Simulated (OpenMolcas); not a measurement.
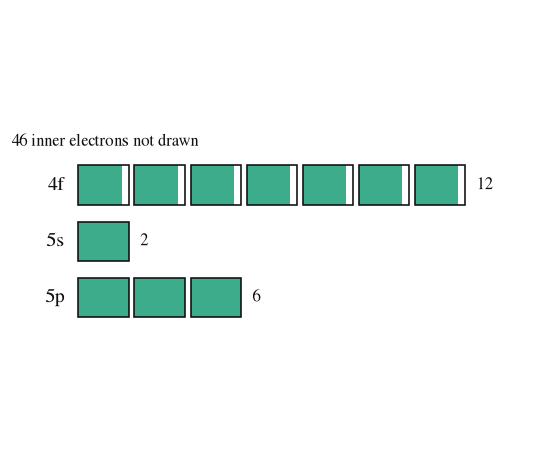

The outer shells of the leading configuration of the lowest level: a box for each of the 2l + 1 orbitals, shaded by the share of the shell that is filled, with the electron count at the right.

**Multiconfigurational calculation: Tm³⁺ (part 1 of 2)**

- system: Tm³⁺, among 12 point charges of −1 e at 2.27 Å, cuboctahedron (Oh), whose field is part of the energies.
- method: state-averaged CASSCF, active space 12 electrons in the shell 4f, basis ANO-RCC-VDZP, DKH2 scalar Hamiltonian, spin-orbit coupling by RASSI with atomic mean-field integrals (OpenMolcas)

## The input
```
&GATEWAY
Coord
1

Tm 0.0 0.0 0.0
Basis=ANO-RCC-VDZP
Group=XYZ
NoMove
AngMom=0.0 0.0 0.0
AMFI
XField
6 Angstrom 0
1.605132 1.605132 0.000000 -1.000000
1.605132 -1.605132 0.000000 -1.000000
0.000000 1.605132 1.605132 -1.000000
0.000000 1.605132 -1.605132 -1.000000
1.605132 0.000000 1.605132 -1.000000
1.605132 0.000000 -1.605132 -1.000000
&SEWARD
&RASSCF
FileOrb=start.orb
Symmetry=1
Spin=3
nActEl=12 0 0
Inactive=15 12
Ras2=0 7
CIRoot=21 21 1
SDav=21
CIMx=300
Iter=120 100
PrWF=0.3
OrbListing=Nothing
MaxOrb=0
>>> COPY $Project.JobIph JOB001
&RASSCF
FileOrb=start.orb
Symmetry=1
Spin=1
nActEl=12 0 0
Inactive=15 12
Ras2=0 7
CIRoot=28 28 1
SDav=28
CIMx=300
Iter=120 100
PrWF=0.3
OrbListing=Nothing
MaxOrb=0
CIOnly
>>> COPY $Project.JobIph JOB002
&RASSI
NrOfJobIphs=2 21 27
1 2 3 4 5 6 7 8 9 10 11 12 13 14 15 16 17 18 19 20 21
1 2 3 4 5 6 7 8 9 10 11 12 13 14 15 16 17 18 19 20 21 22 23 24 25 26 27
IphNames
JOB001
JOB002
EJob
SpinOrbit
DIPRint=1.0
SOCoupling=1000.0
Subsets=2
Property=9
'ANGMOM' 1 'ANGMOM' 2 'ANGMOM' 3 'MLTPL  1' 1 'MLTPL  1' 2 'MLTPL  1' 3
'AMFI' 1 'AMFI' 2 'AMFI' 3
SOProperty=3
'ANGMOM' 1 'ANGMOM' 2 'ANGMOM' 3
```

The file start.orb holds starting orbitals from an earlier step. A driver script formed the levels outside the program, from RASSI's spin-orbit matrix and the active-space energies, averaged over the components of each term or state.

Hardware: 1 CPU thread, shared host.

Command:
```bash
OMP_NUM_THREADS=1 MOLCAS_MEM=2252 MOLCAS_PROJECT=a pymolcas a.inp > a.log  # once for each step of the input, in one work folder
```

## The program's output (extracts)
```
--- SEWARD ---
Basis set label: TM.ANO-RCC...7S6P4D2F1G.

      Electronic valence basis set:
      ------------------
      Associated Effective Charge  69.000000 au
      Associated Actual Charge     69.000000 au
      Nuclear Model: Point charge

      Shell  nPrim  nBasis  Cartesian Spherical Contaminant
         s      25       7        X
         p      22       6        X
         d      15       4                 X
         f      11       2                 X
         g       4       1                 X
                  Relativistic Douglas-Kroll-Hess integrals:
                    - DKH order of Hamiltonian: 2
                    - DKH order of Properties : 0
                  Atomic mean-field integrals
--- RASSCF ---
Wave function specifications:
      -----------------------------

      Number of closed shell electrons          54
      Number of electrons in active shells      12
      Max number of holes in RAS1 space          0
      Max nr of electrons in RAS3 space          0
      Number of inactive orbitals               27
      Number of active orbitals                  7
      Number of secondary orbitals              34
      Spin quantum number                      1.0
      State symmetry                             1
Orbital specifications:
      -----------------------

      Symmetry species                           1   2
                                                ag  au
      Frozen orbitals                            0   0
      Inactive orbitals                         15  12
      Active orbitals                            0   7
      RAS1 orbitals                              0   0
      RAS2 orbitals                              0   7
      RAS3 orbitals                              0   0
      Secondary orbitals                        21  13
      Deleted orbitals                           0   0
      Number of basis functions                 36  32
      Number of CSFs                            21
      Number of root(s) required                21
      Iter CI   SX   CI       RASSCF       Energy    max ROT     max BLB   max BLB  Level Ln srch  Step   QN
          iter iter root      energy       change     param      element    value   shift minimum  type update
 Nr of preliminary CI iterations:   1
      Total energies have been shifted. Add               -13000.00 au
        1   1    8    0  -561.56357439    0.00E+00  -6.46E-02   18  31 2  4.29E-01*  0.02   0.00    SX    NO
        2   1    9    0  -561.58839997   -2.48E-02*  7.33E-02   16  29 2 -4.39E-01*  0.00   0.00    SX    NO
        3   1    8    0  -561.55325543    3.51E-02*  7.57E-02   18  31 2  5.07E-01*  0.02   0.00    SX    NO
        4   1    9    0  -561.55682506   -3.57E-03*  7.92E-02   16  29 2 -4.79E-01*  0.00   0.00    SX    NO
        5   1    8    0  -561.52214409    3.47E-02*  2.46E-02   16  29 2  5.52E-01*  0.04   0.48    LS   YES
        6   1    9    0  -561.69700116   -1.75E-01*  2.99E-02   18  31 2  2.18E-01*  0.00   1.67    SX   YES
        7   1    9    0  -561.70897391   -1.20E-02*  2.51E-02   16  29 2 -1.69E-01*  0.00   0.55    SX   YES
        8   1    9    0  -561.71286193   -3.89E-03*  2.28E-02   16  29 2  1.56E-01*  0.00   0.53    SX   YES
        9   1    9    0  -561.71589726   -3.04E-03*  2.12E-02   16  29 2 -1.39E-01*  0.00   0.52    SX   YES
       10   1    9    0  -561.71702728   -1.13E-03*  2.02E-02   16  29 2  1.35E-01*  0.00   0.51    SX   YES
       11   1    9    0  -561.71839028   -1.36E-03*  1.94E-02   16  29 2 -1.26E-01*  0.00   0.51    SX   YES
       12   1    9    0  -561.71877806   -3.88E-04*  1.89E-02   16  29 2  1.26E-01*  0.00   0.51    SX   YES
       13   1    9    0  -561.71955889   -7.81E-04*  1.85E-02   16  29 2 -1.20E-01*  0.00   0.51    SX   YES
       14   1    9    0  -561.71965411   -9.52E-05*  1.83E-02   16  29 2  1.21E-01*  0.00   0.50    SX   YES
       15   1    9    0  -561.72017480   -5.21E-04*  1.80E-02   16  29 2 -1.16E-01*  0.00   0.51    SX   YES
       16   1    9    0  -561.72013148    4.33E-05*  1.29E-02   16  29 2  1.18E-01*  0.00   0.50    SX   YES
       17   1    8    0  -561.72803847   -7.91E-03*  3.90E-03   16  29 2 -5.04E-02*  0.00   0.70    QN   YES
       18   1    6    0  -561.72985607   -1.82E-03*  3.11E-05   12  25 2  1.67E-04*  0.00   1.00    QN   YES
       19   1    5    0  -561.72985611   -4.06E-08*  4.86E-06   12  25 2  2.37E-05   0.00   1.15    QN   YES
       20   1    3    0  -561.72985611   -7.71E-10   1.81E-07   15  17 1  7.43E-07   0.00   1.01    QN   YES
      Convergence after 20 iterations
       21   1    3    0  -561.72985611    3.64E-12   1.81E-07   16  25 2 -1.75E-07   0.00   1.01    QN   YES
      Natural orbitals and occupation numbers for root  1
      sym 2:   1.353259   1.931625   1.715115   1.931625   1.715115   1.353259   2.000000
      Natural orbitals and occupation numbers for root  2
      sym 2:   2.000000   1.400487   1.977016   1.977016   1.400487   1.622497   1.622497
      Natural orbitals and occupation numbers for root  3
      sym 2:   2.000000   1.622955   1.976850   1.976850   1.622955   1.400196   1.400196
::    RASSCF root number  1 Total energy: -13561.76658703
::    RASSCF root number  2 Total energy: -13561.76658703
::    RASSCF root number  3 Total energy: -13561.76658703
::    RASSCF root number  4 Total energy: -13561.76594198
::    RASSCF root number  5 Total energy: -13561.76594198
::    RASSCF root number  6 Total energy: -13561.76589606
::    RASSCF root number  7 Total energy: -13561.76589606
::    RASSCF root number  8 Total energy: -13561.76589606
::    RASSCF root number  9 Total energy: -13561.76574378
::    RASSCF root number 10 Total energy: -13561.76574378
::    RASSCF root number 11 Total energy: -13561.76574378
::    RASSCF root number 12 Total energy: -13561.72997544
::    RASSCF root number 13 Total energy: -13561.72997544
::    RASSCF root number 14 Total energy: -13561.72997544
::    RASSCF root number 15 Total energy: -13561.72980328
::    RASSCF root number 16 Total energy: -13561.72974066
::    RASSCF root number 17 Total energy: -13561.72974066
::    RASSCF root number 18 Total energy: -13561.72974066
::    RASSCF root number 19 Total energy: -13561.59715407
::    RASSCF root number 20 Total energy: -13561.59715407
::    RASSCF root number 21 Total energy: -13561.59715407
--- RASSCF ---
Wave function specifications:
      -----------------------------

      Number of closed shell electrons          54
      Number of electrons in active shells      12
      Max number of holes in RAS1 space          0
      Max nr of electrons in RAS3 space          0
      Number of inactive orbitals               27
      Number of active orbitals                  7
      Number of secondary orbitals              34
      Spin quantum number                      0.0
      State symmetry                             1
Orbital specifications:
      -----------------------

      Symmetry species                           1   2
                                                ag  au
      Frozen orbitals                            0   0
      Inactive orbitals                         15  12
      Active orbitals                            0   7
      RAS1 orbitals                              0   0
      RAS2 orbitals                              0   7
      RAS3 orbitals                              0   0
      Secondary orbitals                        21  13
      Deleted orbitals                           0   0
      Number of basis functions                 36  32
      Number of CSFs                            28
      Number of root(s) required                28
      Iter CI   SX   CI       RASSCF       Energy    max ROT     max BLB   max BLB  Level Ln srch  Step   QN
          iter iter root      energy       change     param      element    value   shift minimum  type update
 Nr of preliminary CI iterations:   1
        1   1    0    0-13561.64486225    0.00E+00   0.00E+00   18  31 2 -8.02E-03*  0.00   0.00    SX    NO
      Natural orbitals and occupation numbers for root  1
      sym 2:   1.102821   1.837373   2.000000   1.867074   1.942357   1.282320   1.968054
      Natural orbitals and occupation numbers for root  2
      sym 2:   1.948171   1.778301   2.000000   1.919096   0.945023   1.598177   1.811233
      Natural orbitals and occupation numbers for root  3
      sym 2:   2.000000   1.361044   1.361044   1.733641   1.733641   1.905315   1.905315
::    RASSCF root number  1 Total energy: -13561.72539387
::    RASSCF root number  2 Total energy: -13561.72539387
::    RASSCF root number  3 Total energy: -13561.72522920
::    RASSCF root number  4 Total energy: -13561.72522920
::    RASSCF root number  5 Total energy: -13561.72522920
::    RASSCF root number  6 Total energy: -13561.72500092
::    RASSCF root number  7 Total energy: -13561.72432808
::    RASSCF root number  8 Total energy: -13561.72432808
::    RASSCF root number  9 Total energy: -13561.72432808
::    RASSCF root number 10 Total energy: -13561.63875590
::    RASSCF root number 11 Total energy: -13561.63875590
::    RASSCF root number 12 Total energy: -13561.63875590
::    RASSCF root number 13 Total energy: -13561.63822173
::    RASSCF root number 14 Total energy: -13561.63822173
::    RASSCF root number 15 Total energy: -13561.61186709
::    RASSCF root number 16 Total energy: -13561.61177014
::    RASSCF root number 17 Total energy: -13561.61177014
::    RASSCF root number 18 Total energy: -13561.61177014
::    RASSCF root number 19 Total energy: -13561.61164565
::    RASSCF root number 20 Total energy: -13561.61164565
::    RASSCF root number 21 Total energy: -13561.61164565
::    RASSCF root number 22 Total energy: -13561.61137147
::    RASSCF root number 23 Total energy: -13561.61114332
::    RASSCF root number 24 Total energy: -13561.61114332
::    RASSCF root number 25 Total energy: -13561.61114332
::    RASSCF root number 26 Total energy: -13561.61108810
::    RASSCF root number 27 Total energy: -13561.61108810
::    RASSCF root number 28 Total energy: -13561.38987914
```

(Continued in part 2.) Outcome of the run: converged.

Cost: the OpenMolcas run behind this took 9.2 s of wall time on one thread (processor not recorded).
